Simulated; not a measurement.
## Single-point calculation of AlN (part 1 of 2)

- system: AlN (slab, 32 atoms in the cell)
- method: DFT PBE+D3(BJ), scalar-relativistic, plane waves, PAW, no spin polarisation

The structure derives from an entry of the Crystallography Open Database. It belongs to a series of runs on one base structure; here: the slab at its places in the relaxed adsorbed structure. Figures and captions count atoms from 1; the log counts them from 0 in places.

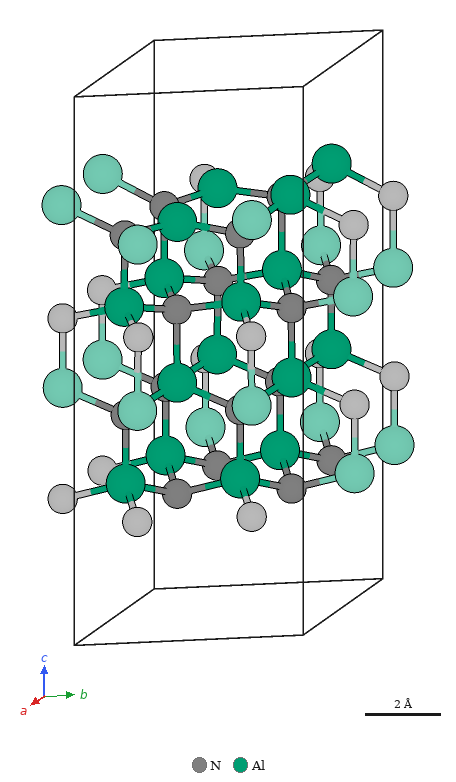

Fig. 1: The structure (ball-and-stick view of the cell of the calculation, with the vacuum cut short, seen slightly off an axis; neighbours outside the cell are drawn fainter). An atom can appear more than once, as a periodic image.

### Input
```yaml
crystal:
  lattice:
    - [6.2188310357, 0.0, 0.0]
    - [-3.1094155179, 5.3856656588, 0.0]
    - [0.0, 0.0, 26.0562460798]
  atoms:
    - { symbol: "N", position: [0.1666666667, 0.3333333333, 0.3070281105] }
    - { symbol: "N", position: [0.1666666667, 0.8333333333, 0.3070281105] }
    - { symbol: "N", position: [0.6666666667, 0.3333333333, 0.3070281105] }
    - { symbol: "N", position: [0.6666666667, 0.8333333333, 0.3070281105] }
    - { symbol: Al, position: [0.3333333333, 0.1666666667, 0.3295973337] }
    - { symbol: Al, position: [0.3333333333, 0.6666666667, 0.3295973337] }
    - { symbol: Al, position: [0.8333333333, 0.1666666667, 0.3295973337] }
    - { symbol: Al, position: [0.8333333333, 0.6666666667, 0.3295973337] }
    - { symbol: "N", position: [0.3333333333, 0.1666666667, 0.4025672865] }
    - { symbol: "N", position: [0.3333333333, 0.6666666667, 0.4025672865] }
    - { symbol: "N", position: [0.8333333333, 0.1666666667, 0.4025672865] }
    - { symbol: "N", position: [0.8333333333, 0.6666666667, 0.4025672865] }
    - { symbol: Al, position: [0.1666666667, 0.3333333333, 0.4251365098] }
    - { symbol: Al, position: [0.1666666667, 0.8333333333, 0.4251365098] }
    - { symbol: Al, position: [0.6666666667, 0.3333333333, 0.4251365098] }
    - { symbol: Al, position: [0.6666666667, 0.8333333333, 0.4251365098] }
    - { symbol: "N", position: [0.1694137355, 0.3386973109, 0.5033920479] }
    - { symbol: "N", position: [0.1675857129, 0.8313507464, 0.4989673213] }
    - { symbol: "N", position: [0.6646229979, 0.3306915596, 0.5026842775] }
    - { symbol: "N", position: [0.6646811593, 0.8319953745, 0.4988928007] }
    - { symbol: Al, position: [0.3265409557, 0.1585457706, 0.5178660031] }
    - { symbol: Al, position: [0.3391266657, 0.6771026841, 0.5216122454] }
    - { symbol: Al, position: [0.8318047355, 0.1596234158, 0.5176009893] }
    - { symbol: Al, position: [0.8364793492, 0.6726701686, 0.5176510952] }
    - { symbol: "N", position: [0.3283607302, 0.1595419336, 0.5943915504] }
    - { symbol: "N", position: [0.3403299195, 0.6760692736, 0.5997058293] }
    - { symbol: "N", position: [0.8310307006, 0.1617475435, 0.5934928139] }
    - { symbol: "N", position: [0.8338146084, 0.6668106298, 0.5901125196] }
    - { symbol: Al, position: [0.1675084382, 0.3356103731, 0.6019876837] }
    - { symbol: Al, position: [0.1521364026, 0.8290377617, 0.6217323664] }
    - { symbol: Al, position: [0.6659717949, 0.333570411, 0.5959911861] }
    - { symbol: Al, position: [0.6818364735, 0.8334149232, 0.6203667803] }
basis:
  ecutwfc: 420
kpoints:
  mp_grid: { grid: [3, 3, 1] }
hamiltonian:
  xc: pbe
  dispersion: d3bj
scf:
  occupations: { method: gaussian, width: 0.05 }
output:
  forces: true
  eigenvalues: true
  write_density: true
  volumetric_format: npy
efield:
  axis: 3
  dipole_correction: true
  ramp_width: 0.04
```

Hardware: 4 threads of Arm Neoverse V1, 24 GiB of memory available, shared host.

Launched with:
```bash
dft run input.yaml --threads 4 --pin off --max-ram 10240MiB --backend cpu --events-out ev --progress --plain --runs-dir out
```

### What the program printed
```
Engine: dft, aarch64-unknown-linux-gnu
Pseudopotentials: kind: paw
Pseudopotential: N, paw, valence charge 5, recommended cutoff 420 eV (normal), N.paw
Pseudopotential: Al, paw, valence charge 3, recommended cutoff 420 eV (normal), Al.paw
Functional definition: PBE
  parameter kappa = 0.804
  parameter beta = 0.06672455060314922
  exchange = pbe_x(kappa = kappa, mu = beta*pi^2/3)
  correlation = pbe_c(beta = beta)
Crystal: 32 atoms, lattice volume = 872.690 Å³
Basis set: ecut = 420 eV, 17109 PW (Γ), exchange–correlation on 90×90×360 points (8 copies of the dense FFT grid, shifted against one another)
Bands: 96, of which v1, the nominal top of the filled ones, is band 64 counted from 1 (63 counted from 0)
Symmetry: 1 space group operations
Space group: P1 (ITA 1), of the structure as read, at distance tolerance 9.6e-5 Å
k-points: 5 of 9 (time reversal used)
Non-local potential: N, projectors of the file, l = 0: 2, l = 1: 2, l = 2: 1
Non-local potential: Al, projectors of the file, l = 0: 2, l = 1: 2, l = 2: 1
PAW form: soft (Blöchl's): semilocal exchange-correlation on the pseudo side does not see the compensation charge
PAW one-centre angular grid: N, 110 points (default); XC on 64 Gauss nodes
PAW one-centre angular grid: Al, 110 points (default); XC on 64 Gauss nodes
Initial density: superposition of atomic densities (neutral atoms: chi_scale 0, normalization atom), corrected by the library's trained network
Initial wavefunctions: pseudopotential atomic-orbital guess
Functional: x = pbe(κ = 0.804, μ = 0.2195149727645171), c = pbe(β = 0.06672455060314922)
SCF iter   1: F=—  HF=-14779.764678 eV  |F-HF|=—  |Δ(HF+E_count)|=         —  Δρ=5.96e-3  dr2=5.27e0  ethr=1.77e-3  p=0.629 e·Å  D=1.30e-1 V/Å  ΔV_dip=-3.40 eV  dr2_dipole=2.73e0  V_vac-E_F(+/−)=4.02/7.42 eV  ⟨swp⟩=8.2  Hψ=2822  notcnv=0  defer=110
efield: sawtooth ramp at fractional position 0.9444 (placed from the atoms, in the widest stretch of the axis that holds none; the zero of the levels goes with the place), width 0.0400; the density the first Hamiltonian is built on has a dipole p = 0.629 e·Å; the dipole correction subtracts the counter field D = 1.30e-1 V/Å, which shifts the + side's vacuum level by -3.40 eV against the − side's; the planar-averaged density in the ramp window peaks in size at 1.1e-5 e/Å³
preconditioner: auto → LDOS  [insulator: Δε(μ)=0.051 eV  Ē_g=11.815 eV  σ=0.050 eV  W_gap=0.52  n_scr=94 (ndim 8)  ℏωp=14.2 eV  f_vac=0.545  D(μ)=32.51/eV (n_scr^D=266)  ε∞_Penn≈2.4  β→1.0]
SCF iter   2: F=—  HF=-14779.593517 eV  |F-HF|=—  |Δ(HF+E_count)|=   1.71e-1  Δρ=3.23e-3  dr2=3.20e-1  ethr=1.77e-3  p=0.638 e·Å  D=1.32e-1 V/Å  ΔV_dip=-3.45 eV  dr2_dipole=1.46e-2  V_vac-E_F(+/−)=4.08/7.53 eV  ⟨swp⟩=2.0  Hψ=589  notcnv=0  defer=115
SCF iter   3: F=—  HF=-14779.679963 eV  |F-HF|=—  |Δ(HF+E_count)|=   8.64e-2  Δρ=6.94e-3  dr2=3.99e0  ethr=2.50e-4  p=0.584 e·Å  D=1.21e-1 V/Å  ΔV_dip=-3.16 eV  dr2_dipole=2.27e0  V_vac-E_F(+/−)=4.42/7.58 eV  ⟨swp⟩=3.6  Hψ=744  notcnv=0  defer=121  recentre
SCF iter   4: F=—  HF=-14779.583634 eV  |F-HF|=—  |Δ(HF+E_count)|=   9.63e-2  Δρ=2.14e-3  dr2=1.71e-1  ethr=2.50e-4  p=0.628 e·Å  D=1.30e-1 V/Å  ΔV_dip=-3.39 eV  dr2_dipole=3.23e-2  V_vac-E_F(+/−)=4.22/7.62 eV  ⟨swp⟩=2.2  Hψ=724  notcnv=0  defer=121
SCF iter   5: F=—  HF=-14779.579006 eV  |F-HF|=—  |Δ(HF+E_count)|=   4.63e-3  Δρ=1.98e-3  dr2=1.52e-1  ethr=1.33e-4  p=0.634 e·Å  D=1.31e-1 V/Å  ΔV_dip=-3.42 eV  dr2_dipole=5.36e-2  V_vac-E_F(+/−)=4.23/7.66 eV  ⟨swp⟩=2.0  Hψ=523  notcnv=0  defer=121
SCF iter   6: F=—  HF=-14779.570121 eV  |F-HF|=—  |Δ(HF+E_count)|=   8.88e-3  Δρ=1.62e-3  dr2=1.12e-1  ethr=1.19e-4  p=0.642 e·Å  D=1.33e-1 V/Å  ΔV_dip=-3.47 eV  dr2_dipole=5.21e-2  V_vac-E_F(+/−)=4.24/7.71 eV  ⟨swp⟩=1.8  Hψ=453  notcnv=0  defer=121
SCF iter   7: F=—  HF=-14779.565433 eV  |F-HF|=—  |Δ(HF+E_count)|=   4.69e-3  Δρ=1.11e-3  dr2=2.98e-2  ethr=8.75e-5  p=0.651 e·Å  D=1.35e-1 V/Å  ΔV_dip=-3.52 eV  dr2_dipole=1.30e-2  V_vac-E_F(+/−)=4.22/7.74 eV  ⟨swp⟩=1.6  Hψ=430  notcnv=0  defer=121
SCF iter   8: F=—  HF=-14779.565027 eV  |F-HF|=—  |Δ(HF+E_count)|=   4.06e-4  Δρ=7.72e-4  dr2=1.50e-2  ethr=2.33e-5  p=0.654 e·Å  D=1.36e-1 V/Å  ΔV_dip=-3.53 eV  dr2_dipole=6.62e-3  V_vac-E_F(+/−)=4.20/7.73 eV  ⟨swp⟩=1.0  Hψ=555  notcnv=0  defer=121
SCF iter   9: F=—  HF=-14779.564638 eV  |F-HF|=—  |Δ(HF+E_count)|=   3.89e-4  Δρ=6.14e-4  dr2=9.51e-3  ethr=1.17e-5  p=0.655 e·Å  D=1.36e-1 V/Å  ΔV_dip=-3.54 eV  dr2_dipole=4.50e-3  V_vac-E_F(+/−)=4.18/7.72 eV  ⟨swp⟩=1.0  Hψ=359  notcnv=0  defer=121
SCF iter  10: F=—  HF=-14779.564320 eV  |F-HF|=—  |Δ(HF+E_count)|=   3.18e-4  Δρ=3.86e-4  dr2=5.66e-3  ethr=7.43e-6  p=0.658 e·Å  D=1.36e-1 V/Å  ΔV_dip=-3.56 eV  dr2_dipole=2.97e-3  V_vac-E_F(+/−)=4.15/7.71 eV  ⟨swp⟩=1.4  Hψ=362  notcnv=0  defer=121
SCF iter  11: F=—  HF=-14779.563882 eV  |F-HF|=—  |Δ(HF+E_count)|=   4.37e-4  Δρ=2.32e-4  dr2=2.58e-3  ethr=4.42e-6  p=0.666 e·Å  D=1.38e-1 V/Å  ΔV_dip=-3.60 eV  dr2_dipole=1.12e-3  V_vac-E_F(+/−)=4.10/7.70 eV  ⟨swp⟩=2.0  Hψ=409  notcnv=0  defer=121
SCF iter  12: F=—  HF=-14779.563658 eV  |F-HF|=—  |Δ(HF+E_count)|=   2.24e-4  Δρ=1.52e-4  dr2=1.25e-3  ethr=2.01e-6  p=0.671 e·Å  D=1.39e-1 V/Å  ΔV_dip=-3.62 eV  dr2_dipole=5.47e-4  V_vac-E_F(+/−)=4.08/7.71 eV  ⟨swp⟩=2.0  Hψ=380  notcnv=0  defer=121
SCF iter  13: F=—  HF=-14779.563451 eV  |F-HF|=—  |Δ(HF+E_count)|=   2.07e-4  Δρ=1.39e-4  dr2=2.41e-4  ethr=9.73e-7  p=0.682 e·Å  D=1.41e-1 V/Å  ΔV_dip=-3.68 eV  dr2_dipole=8.15e-7  V_vac-E_F(+/−)=4.03/7.71 eV  ⟨swp⟩=2.2  Hψ=579  notcnv=0  defer=121
SCF iter  14: F=—  HF=-14779.563467 eV  |F-HF|=—  |Δ(HF+E_count)|=   1.52e-5  Δρ=5.97e-5  dr2=4.95e-5  ethr=1.88e-7  p=0.683 e·Å  D=1.42e-1 V/Å  ΔV_dip=-3.69 eV  dr2_dipole=3.87e-6  V_vac-E_F(+/−)=4.03/7.72 eV  ⟨swp⟩=3.4  Hψ=782  notcnv=0  defer=121
SCF iter  15: F=—  HF=-14779.563806 eV  |F-HF|=—  |Δ(HF+E_count)|=   3.39e-4  Δρ=3.95e-5  dr2=3.25e-5  ethr=3.87e-8  p=0.684 e·Å  D=1.42e-1 V/Å  ΔV_dip=-3.69 eV  dr2_dipole=9.37e-6  V_vac-E_F(+/−)=4.03/7.72 eV  ⟨swp⟩=2.0  Hψ=744  notcnv=0  defer=121
SCF iter  16: F=—  HF=-14779.563802 eV  |F-HF|=—  |Δ(HF+E_count)|=   3.57e-6  Δρ=1.44e-5  dr2=2.65e-6  ethr=2.54e-8  p=0.682 e·Å  D=1.41e-1 V/Å  ΔV_dip=-3.69 eV  dr2_dipole=1.69e-7  V_vac-E_F(+/−)=4.04/7.72 eV  ⟨swp⟩=2.2  Hψ=669  notcnv=0  defer=121
SCF iter  17: F=—  HF=-14779.563802 eV  |F-HF|=—  |Δ(HF+E_count)|=   2.28e-8  Δρ=8.09e-6  dr2=8.26e-7  ethr=2.07e-9  p=0.683 e·Å  D=1.42e-1 V/Å  ΔV_dip=-3.69 eV  dr2_dipole=2.77e-11  V_vac-E_F(+/−)=4.03/7.72 eV  ⟨swp⟩=2.8  Hψ=762  notcnv=0  defer=121
SCF iter  18: F=—  HF=-14779.563803 eV  |F-HF|=—  |Δ(HF+E_count)|=   7.06e-7  Δρ=5.12e-6  dr2=3.47e-7  ethr=6.45e-10  p=0.683 e·Å  D=1.42e-1 V/Å  ΔV_dip=-3.69 eV  dr2_dipole=1.25e-9  V_vac-E_F(+/−)=4.03/7.72 eV  ⟨swp⟩=2.0  Hψ=492  notcnv=0  defer=121
SCF iter  19: F=—  HF=-14779.563804 eV  |F-HF|=—  |Δ(HF+E_count)|=   3.77e-7  Δρ=2.87e-6  dr2=1.04e-7  ethr=2.71e-10  p=0.683 e·Å  D=1.42e-1 V/Å  ΔV_dip=-3.69 eV  dr2_dipole=7.16e-10  V_vac-E_F(+/−)=4.03/7.72 eV  ⟨swp⟩=2.0  Hψ=612  notcnv=0  defer=121
SCF iter  20: F=-14779.563804 eV  HF=-14779.563804 eV  |F-HF|=1.58e-7  |Δ(HF+E_count)|=   1.40e-7  Δρ=1.83e-6  dr2=3.97e-8  ethr=7.81e-11  p=0.683 e·Å  D=1.42e-1 V/Å  ΔV_dip=-3.69 eV  dr2_dipole=2.22e-10  V_vac-E_F(+/−)=4.03/7.72 eV  ⟨swp⟩=29.0  Hψ=4417  notcnv=0
SCF 1 converged in 20 iterations: F = -14779.563804 eV  dr2 = 3.97e-8
  greatest PAW one-centre occupation: 0.801 electrons in one spin orbital (limit 2), on the N atom at site 2 (counted from 0), in its partial waves of l = 0
```

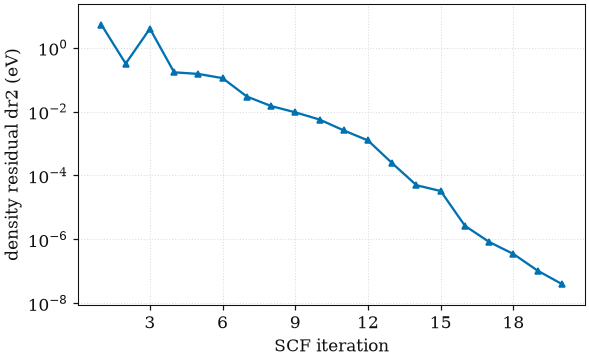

Fig. 2: Convergence of the self-consistent field: density residual dr2 against the SCF iteration. The residual comes down, with one marked jump up, by a factor of about 10, at step 3.

```
SCF converged after 20 iterations
Free energy (F): -14779.563804 eV
Harris-Foulkes:  -14779.563804 eV  (|F-HF|=1.58e-7)
Internal energy: -14779.523948 eV  (E = F + TS)
E sigma→0 (E₀):  -14779.543876 eV
Entropy (-TS):   -0.039855 eV (-1.245 meV/atom)
Fermi energy:    -0.051637 eV
Dipole field:    D = 0.141529 V/Å  (p = 0.682564 e·Å, saw-weighted, corrected)
Work function:   Φ+ = 4.0346 eV   Φ− = 7.7223 eV
Levels:          The Fermi level and band energies are counted from a zero that moves with the ramp; work functions are not
--- Per-component energies (eV) ---
  E_band       = -911.056252
  E_kinetic    = 2527.683273
  E_local      = -78577.737599  (includes V_loc(G=0)·N_el)
  E_nonlocal   = 891.773161
  E_hartree    = 38162.890479
  E_xc         = -1617.967742
  E_vxc        = -1711.792113  (∫ρ·V_xc dr)
  E_paw        = -9520.060536  (= ΣΔE_a)
  E_vpaw       = -369.592625  (= ΣTr[D̂ρ^β])
  E_aug_tail   = 0.001529  (compensation charges beyond the density's cutoff)
  E_efield     = 0.048301  (sawtooth field / dipole correction)
  E_vefield    = 2.823059  (∫n·V_field dr)
  E_ewald      = 33360.705227
  E_disp       = -6.860042  (pairwise vdW)
  E_smearing   = -0.039855  (= −TS)
  E_closure    = 0.000000  (closes the sum)
  Σ components = -14779.563804   (vs F -14779.563804, Δ=0.00e0)
```

Cost: the PBE+D3(BJ) single point behind this (32 atoms in its input) needed 23 s (wall time) on 4 threads of Arm Neoverse V1. The machine was shared, so the time is rough. The program was a development build.
